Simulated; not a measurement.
**Si$_{2}$H$_{6}$S: geometry relaxation (part 1 of 2)**

System: Si$_{2}$H$_{6}$S.
Method: RKS PBE0-D4/def2-TZVP.

Figures and captions count atoms from 1; the log counts them from 0 in places.

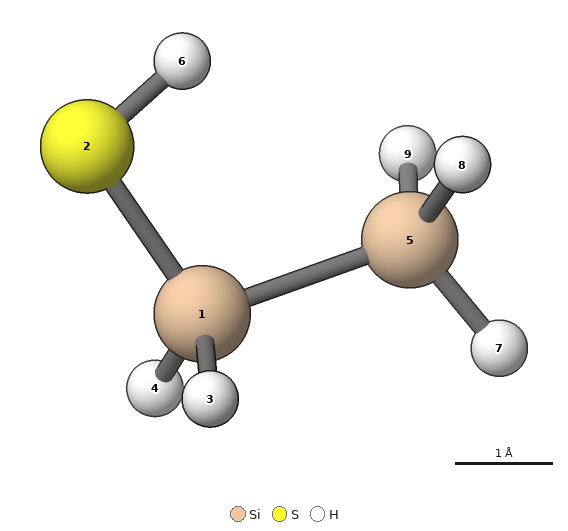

Fig. 1: The input geometry (ball-and-stick view, seen at a tilt; atoms are numbered from 1 in the order of the input). Bond lengths as drawn: H–S 1.34 Å, H–Si 1.48 to 1.49 Å, Si–Si 2.35 Å and S–Si 2.15 Å.

Input:
```yaml
crystal:
  periodic: [false, false, false]
  atoms:
    - {symbol: Si, position_ang: [-0.154264, 0.228029, 0.222822]}
    - {symbol: S, position_ang: [1.302864, -1.180492, -0.482603]}
    - {symbol: H, position_ang: [-0.222921, 1.437449, -0.635557]}
    - {symbol: H, position_ang: [-1.504654, -0.377518, 0.341083]}
    - {symbol: Si, position_ang: [0.541599, 0.888403, 2.362883]}
    - {symbol: H, position_ang: [2.075522, -1.135606, 0.616479]}
    - {symbol: H, position_ang: [-0.400248, 1.874474, 2.963363]}
    - {symbol: H, position_ang: [1.893444, 1.512388, 2.303073]}
    - {symbol: H, position_ang: [0.624422, -0.289629, 3.271633]}
basis:
  gaussian: {orbitals: def2-TZVP}
hamiltonian: {xc: pbe0, dispersion: d4}
relax: {f_tol: 0.005, max_steps: 200}
```

Run on 8 threads of Intel Xeon, 31 GiB of memory available, shared host.

Launch command:
```bash
dft run in.yaml --threads 8 --pin off --events-out ev --progress --plain --max-ram 19148MiB
```

Output:
```
Functional definition: PBE0
  name "PBE0"
  cite "Adamo & Barone, J. Chem. Phys. 110, 6158 (1999) doi:10.1063/1.478522"
  cite "Perdew, Burke & Ernzerhof, Phys. Rev. Lett. 77, 3865 (1996) doi:10.1103/PhysRevLett.77.3865"
  parent pbe
  parameter a = 0.25
  parameter kappa = 0.804
  parameter beta = 0.06672455060314922
  exchange = (1 - a)*pbe_x(kappa = kappa, mu = beta*pi^2/3) + a*exact_x
  correlation = pbe_c(beta = beta)
1071 factors; their error is unknown
mean field evaluation 1: about -26678.4357 eV, gradient 1.4e1 eV
mean field evaluation 2: about -26678.8654 eV, gradient 9.6e0 eV
mean field evaluation 4: about -26679.0719 eV, gradient 3.8e-1 eV
mean field evaluation 8: about -26679.1612 eV, gradient 1.3e-1 eV
mean field evaluation 16: about -26679.1613 eV, gradient 1.0e-5 eV
mean field -26679.16125305 eV, -980.4410922647 hartree, gradient 1.0e-5 eV, S^2 0.000000; 0 other end points of the search recorded, 0 dependent functions left out
the calculation of the forces begins
reference -26679.16128598 eV, -980.4410934748 hartree; 25, 25 occupied and 122, 122 virtual orbitals, 1071 factors
relax step   1: F+E_penalty+E_count = -26679.33941980 eV  Δ(F+E_penalty+E_count) = +0.000e0 eV  max|allowed force component| = 5.825e-1 eV/Å  Δτ_max = 0.0000 Å  (25 SCF iters, accepted)
these checks for a lower state are left out or cut short: starts, cluster_reference, orbital_swaps, neighbouring_geometries, increment
1071 factors; their error is unknown
mean field -26679.17345245 eV, -980.4415405843 hartree, gradient 2.1e-5 eV, S^2 0.000000; 0 other end points of the search recorded, 0 dependent functions left out
[... from here on the field's lines of each further geometry are left out, up to the last ...]
relax step   2: F+E_penalty+E_count = -26679.35042353 eV  Δ(F+E_penalty+E_count) = -1.100e-2 eV  max|allowed force component| = 3.052e-1 eV/Å  Δτ_max = 0.0734 Å  (26 SCF iters, accepted)
relax step   3: F+E_penalty+E_count = -26679.36397892 eV  Δ(F+E_penalty+E_count) = -1.356e-2 eV  max|allowed force component| = 6.976e-2 eV/Å  Δτ_max = 0.0782 Å  (26 SCF iters, accepted)
relax step   4: F+E_penalty+E_count = -26679.36452047 eV  Δ(F+E_penalty+E_count) = -5.416e-4 eV  max|allowed force component| = 3.342e-2 eV/Å  Δτ_max = 0.0147 Å  (29 SCF iters, accepted)
relax step   5: F+E_penalty+E_count = -26679.36465158 eV  Δ(F+E_penalty+E_count) = -1.311e-4 eV  max|allowed force component| = 5.300e-3 eV/Å  Δτ_max = 0.0070 Å  (22 SCF iters, accepted)
relax step   6: F+E_penalty+E_count = -26679.36469343 eV  Δ(F+E_penalty+E_count) = -4.184e-5 eV  max|allowed force component| = 1.287e-2 eV/Å  Δτ_max = 0.0065 Å  (23 SCF iters, accepted)
relax step   7: F+E_penalty+E_count = -26679.36471585 eV  Δ(F+E_penalty+E_count) = -2.242e-5 eV  max|allowed force component| = 8.951e-3 eV/Å  Δτ_max = 0.0053 Å  (22 SCF iters, accepted)
relax step   8: F+E_penalty+E_count = -26679.36472619 eV  Δ(F+E_penalty+E_count) = -1.034e-5 eV  max|allowed force component| = 2.518e-3 eV/Å  Δτ_max = 0.0040 Å  (22 SCF iters, accepted)
relax step   9: F+E_penalty+E_count = -26679.36474695 eV  Δ(F+E_penalty+E_count) = -2.076e-5 eV  max|allowed force component| = 8.513e-3 eV/Å  Δτ_max = 0.0080 Å  (28 SCF iters, accepted)
relax step  10: F+E_penalty+E_count = -26679.36480122 eV  Δ(F+E_penalty+E_count) = -5.427e-5 eV  max|allowed force component| = 1.415e-2 eV/Å  Δτ_max = 0.0098 Å  (28 SCF iters, accepted)
relax step  11: F+E_penalty+E_count = -26679.36494655 eV  Δ(F+E_penalty+E_count) = -1.453e-4 eV  max|allowed force component| = 2.382e-2 eV/Å  Δτ_max = 0.0159 Å  (27 SCF iters, accepted)
relax step  12: F+E_penalty+E_count = -26679.36530408 eV  Δ(F+E_penalty+E_count) = -3.575e-4 eV  max|allowed force component| = 4.106e-2 eV/Å  Δτ_max = 0.0235 Å  (27 SCF iters, accepted)
relax step  13: F+E_penalty+E_count = -26679.36608085 eV  Δ(F+E_penalty+E_count) = -7.768e-4 eV  max|allowed force component| = 6.492e-2 eV/Å  Δτ_max = 0.0326 Å  (27 SCF iters, accepted)
relax step  14: F+E_penalty+E_count = -26679.36754183 eV  Δ(F+E_penalty+E_count) = -1.461e-3 eV  max|allowed force component| = 9.368e-2 eV/Å  Δτ_max = 0.0414 Å  (27 SCF iters, accepted)
relax step  15: F+E_penalty+E_count = -26679.36992040 eV  Δ(F+E_penalty+E_count) = -2.379e-3 eV  max|allowed force component| = 1.220e-1 eV/Å  Δτ_max = 0.0497 Å  (28 SCF iters, accepted)
relax step  16: F+E_penalty+E_count = -26679.37330286 eV  Δ(F+E_penalty+E_count) = -3.382e-3 eV  max|allowed force component| = 1.467e-1 eV/Å  Δτ_max = 0.0562 Å  (27 SCF iters, accepted)
relax step  17: F+E_penalty+E_count = -26679.36666331 eV  Δ(F+E_penalty+E_count) = +6.640e-3 eV  max|allowed force component| = 9.181e-1 eV/Å  Δτ_max = 0.1950 Å  (29 SCF iters, rejected (line search))
relax step  18: F+E_penalty+E_count = -26679.38030812 eV  Δ(F+E_penalty+E_count) = -7.005e-3 eV  max|allowed force component| = 1.498e-1 eV/Å  Δτ_max = 0.0975 Å  (27 SCF iters, accepted)
relax step  19: F+E_penalty+E_count = -26679.38612765 eV  Δ(F+E_penalty+E_count) = -5.820e-3 eV  max|allowed force component| = 3.187e-1 eV/Å  Δτ_max = 0.0980 Å  (28 SCF iters, accepted)
relax step  20: F+E_penalty+E_count = -26679.39619956 eV  Δ(F+E_penalty+E_count) = -1.007e-2 eV  max|allowed force component| = 7.825e-2 eV/Å  Δτ_max = 0.1500 Å  (27 SCF iters, accepted)
relax step  21: F+E_penalty+E_count = -26679.40110825 eV  Δ(F+E_penalty+E_count) = -4.909e-3 eV  max|allowed force component| = 3.485e-2 eV/Å  Δτ_max = 0.1664 Å  (27 SCF iters, accepted)
relax step  22: F+E_penalty+E_count = -26679.38762761 eV  Δ(F+E_penalty+E_count) = +1.348e-2 eV  max|allowed force component| = 2.505e-1 eV/Å  Δτ_max = 0.0709 Å  (27 SCF iters, rejected (line search))
relax step  23: F+E_penalty+E_count = -26679.40183187 eV  Δ(F+E_penalty+E_count) = -7.236e-4 eV  max|allowed force component| = 9.567e-3 eV/Å  Δτ_max = 0.0355 Å  (26 SCF iters, accepted)
relax step  24: F+E_penalty+E_count = -26679.40193471 eV  Δ(F+E_penalty+E_count) = -1.028e-4 eV  max|allowed force component| = 5.594e-2 eV/Å  Δτ_max = 0.0529 Å  (27 SCF iters, accepted)
relax step  25: F+E_penalty+E_count = -26679.40131495 eV  Δ(F+E_penalty+E_count) = +6.198e-4 eV  max|allowed force component| = 6.071e-2 eV/Å  Δτ_max = 0.0179 Å  (27 SCF iters, rejected (line search))
the calculation of the forces begins
reference -26679.22667063 eV, -980.4434963164 hartree; 25, 25 occupied and 122, 122 virtual orbitals, 1071 factors
relax step  26: F+E_penalty+E_count = -26679.40209688 eV  Δ(F+E_penalty+E_count) = -1.622e-4 eV  max|allowed force component| = 2.904e-3 eV/Å  Δτ_max = 0.0064 Å  (28 SCF iters, accepted)
1071 factors; their error is unknown
mean field evaluation 192: about -26679.1298 eV, gradient 1.8e0 eV
```

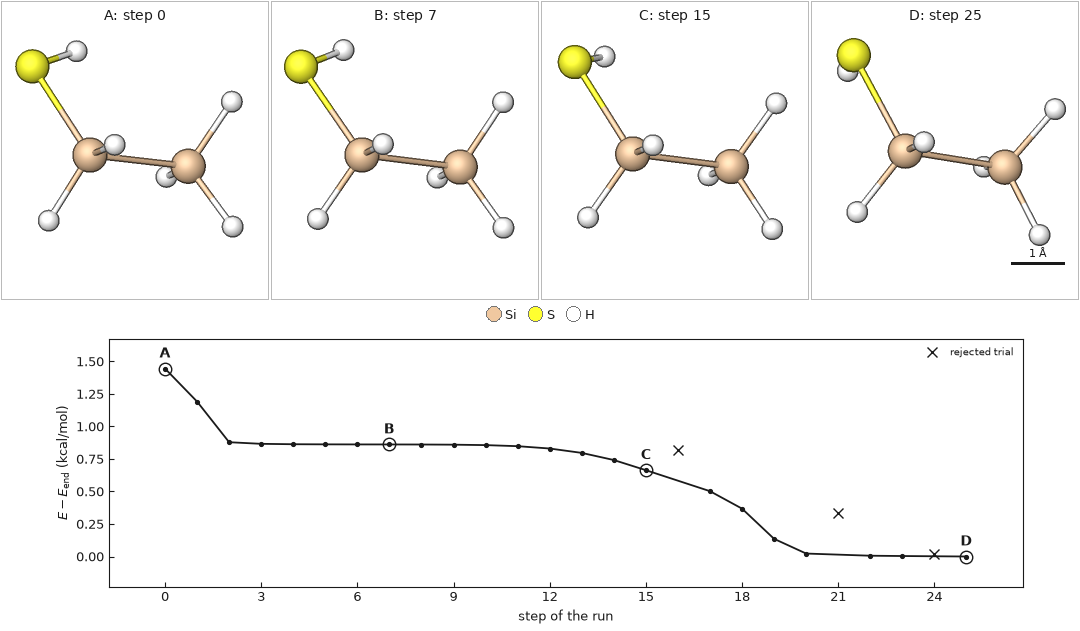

Fig. 2: Frames of the relaxation (ball-and-stick view, seen at a tilt) above the curves, on which the letters mark them (the first geometry is step 0 here and step 1 in the log).

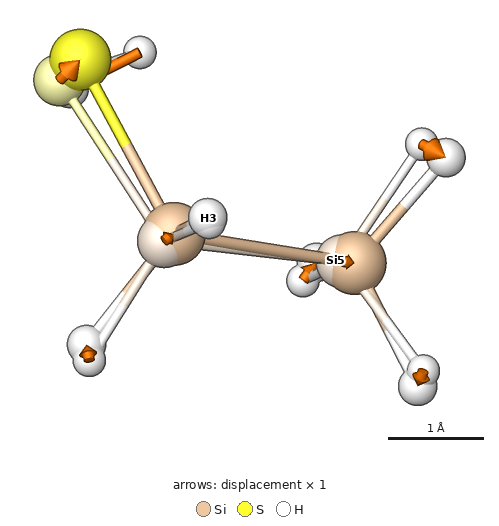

Fig. 3: Start (faint) and end (solid) with the displacements as orange arrows, at true length (ball-and-stick view, seen at a tilt). The two geometries are laid on each other by the best rigid fit. After 25 geometry steps the energy has fallen by 1.45 kcal/mol. Largest force component: 0.58 eV/Å at the start, 0.0029 eV/Å at the end. The line search rejected the trial steps at points 16, 21, 24 (counted from 0) and went back. The atom that moves furthest after the best rigid fit is H6 (0.85 Å). By element the largest moves are H 0.85 Å, S 0.34 Å, Si 0.14 Å. Among the contacts that change: Si1–Si5 2.345 → 2.338 Å. Among the angles that change: S2–Si1–H3 112.1° → 104.3°, S2–Si1–Si5 106.5° → 110.4°, H3–Si1–Si5 108.2° → 111.4°. (Atoms are counted from 1 in the order of the input.)

```
mean field -26679.22663710 eV, -980.4434950840 hartree, gradient 1.8e-5 eV, S^2 0.000000; 1 other end points of the search recorded, 0 dependent functions left out
the calculation of the forces begins
reference -26679.22667063 eV, -980.4434963164 hartree; 25, 25 occupied and 122, 122 virtual orbitals, 1071 factors
Total energy: -26679.40213042 eV, -980.4499443445 hartree
Atom 0 at    -0.045836     0.274155     0.286630 Å, force    -0.002897    -0.000285    -0.001466 eV/Å
Atom 1 at     1.517143    -0.926209    -0.561610 Å, force    -0.001718    -0.000332     0.002904 eV/Å
Atom 2 at    -0.183999     1.414153    -0.656063 Å, force     0.001178    -0.000736     0.000469 eV/Å
Atom 3 at    -1.337688    -0.464859     0.326706 Å, force     0.001685     0.000693    -0.000182 eV/Å
Atom 4 at     0.556775     1.003082     2.424848 Å, force     0.000844     0.000473     0.000585 eV/Å
Atom 5 at     1.565459    -1.790632     0.466201 Å, force     0.000561     0.001023    -0.000898 eV/Å
Atom 6 at    -0.540420     1.785667     3.056728 Å, force     0.000243    -0.000920    -0.000612 eV/Å
Atom 7 at     1.777993     1.846158     2.344477 Å, force    -0.000257     0.000284     0.000362 eV/Å
Atom 8 at     0.846337    -0.184016     3.275260 Å, force     0.000360    -0.000199    -0.001163 eV/Å
Dipole moment:    -0.098268    -0.010266     0.190706 e Å
```

Trajectory as extended XYZ (Å, eV, eV/Å), 23 of the 26 frames kept, from step=1 to step=26:
```
9
Properties=species:S:1:pos:R:3:forces:R:3 step=1 energy=-26679.33942
Si   -0.1543    0.2280    0.2228    0.1969   0.1745   0.5825
S     1.3029   -1.1805   -0.4826   -0.0079  -0.0750  -0.1502
H    -0.2229    1.4374   -0.6356   -0.0334  -0.0875  -0.1599
H    -1.5047   -0.3775    0.3411   -0.0136  -0.0595  -0.1747
Si    0.5416    0.8884    2.3629   -0.0302   0.0685   0.0878
H     2.0755   -1.1356    0.6165   -0.0807   0.0382  -0.0348
H    -0.4002    1.8745    2.9634    0.0018  -0.0201  -0.0350
H     1.8934    1.5124    2.3031   -0.0209  -0.0260  -0.0545
H     0.6244   -0.2896    3.2716   -0.0120  -0.0131  -0.0612
9
Properties=species:S:1:pos:R:3:forces:R:3 step=2 energy=-26679.35042
Si   -0.1298    0.2395    0.2761   -0.1950  -0.0265  -0.3052
S     1.2729   -1.1807   -0.5228    0.0700   0.0642   0.2108
H    -0.2115    1.3801   -0.6800   -0.0078   0.0376   0.1157
H    -1.4731   -0.4065    0.2816    0.0158   0.0712   0.0975
Si    0.5448    0.9122    2.4113    0.0227  -0.0157  -0.0002
H     2.0274   -1.1182    0.5862    0.1182  -0.1274  -0.0813
H    -0.3999    1.8970    3.0058    0.0155  -0.0275  -0.0310
H     1.9002    1.5226    2.3158   -0.0351  -0.0098   0.0087
H     0.6248   -0.2884    3.2893   -0.0043   0.0340  -0.0150
9
Properties=species:S:1:pos:R:3:forces:R:3 step=3 energy=-26679.36398
Si   -0.1396    0.2418    0.2675   -0.0082   0.0021  -0.0066
S     1.2805   -1.1772   -0.5065    0.0502  -0.0156   0.0363
H    -0.2220    1.4022   -0.6613    0.0085  -0.0118   0.0222
H    -1.4872   -0.3896    0.3030    0.0224   0.0081   0.0117
Si    0.5379    0.9118    2.4014    0.0147  -0.0056   0.0084
H     2.0858   -1.1678    0.5708   -0.0698   0.0213  -0.0516
H    -0.4085    1.8960    2.9926    0.0068  -0.0125  -0.0144
H     1.8915    1.5248    2.3116   -0.0200  -0.0040   0.0029
H     0.6174   -0.2844    3.2841   -0.0046   0.0180  -0.0089
9
Properties=species:S:1:pos:R:3:forces:R:3 step=4 energy=-26679.36452
Si   -0.1384    0.2400    0.2658   -0.0077   0.0055   0.0005
S     1.2818   -1.1787   -0.5077    0.0247  -0.0025   0.0271
H    -0.2195    1.4032   -0.6584    0.0007  -0.0066   0.0083
H    -1.4856   -0.3900    0.3066    0.0089   0.0052   0.0020
Si    0.5394    0.9094    2.3991    0.0100  -0.0024   0.0084
H     2.0758   -1.1582    0.5758   -0.0253  -0.0003  -0.0334
H    -0.4081    1.8932    2.9879    0.0021  -0.0069  -0.0102
H     1.8921    1.5238    2.3109   -0.0109  -0.0020   0.0019
H     0.6183   -0.2852    3.2832   -0.0025   0.0100  -0.0046
9
Properties=species:S:1:pos:R:3:forces:R:3 step=6 energy=-26679.36469
Si   -0.1352    0.2389    0.2676    0.0042  -0.0032   0.0008
S     1.2807   -1.1800   -0.5141   -0.0105   0.0015  -0.0129
H    -0.2175    1.4038   -0.6531   -0.0002   0.0024  -0.0021
H    -1.4827   -0.3887    0.3117   -0.0029  -0.0012   0.0001
Si    0.5406    0.9096    2.4005    0.0006  -0.0019  -0.0035
H     2.0751   -1.1649    0.5666    0.0086  -0.0008   0.0113
H    -0.4135    1.8920    2.9793   -0.0030   0.0023   0.0006
H     1.8907    1.5279    2.3164    0.0034   0.0031   0.0014
H     0.6175   -0.2812    3.2884   -0.0003  -0.0022   0.0042
```

Run time: the PBE0-D4/def2-TZVP relaxation behind this (9 atoms in its input) took 16 s on 8 threads of Intel Xeon 6975P-C. The machine was shared, and the program was a development build.
